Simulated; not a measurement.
System: the samarium ion Sm⁺, configuration [Xe] 4f6 6s1 (open shells shared over both j by 2j + 1). Level of theory: Dirac Kohn-Sham, PBE, spin-unpolarised, spherical densities, finite nucleus. Computed with the in-house radial solver.

Wanted: the number of electrons inside radius r (solid) and the radial density 4πr²ρ (dashed).

The count levels off at 61 electrons. Half of them lie within 0.423 bohr, 90 % within 1.51 bohr and 99 % within 3.66 bohr. The radial density has minima at 0.0307, 0.129 and 0.390 bohr, where the count stands at 2.0, 11.2 and 29.2; these part the shells that the density resolves.

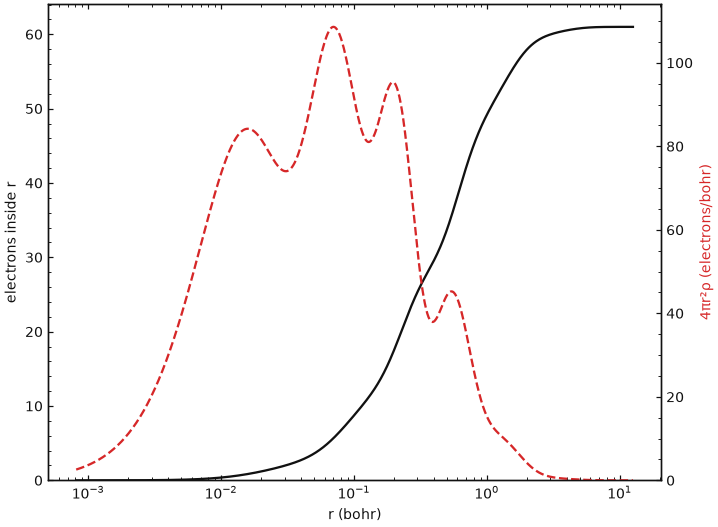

Cost: the run behind this needed 0.24 s (wall time) on one thread (processor not recorded).
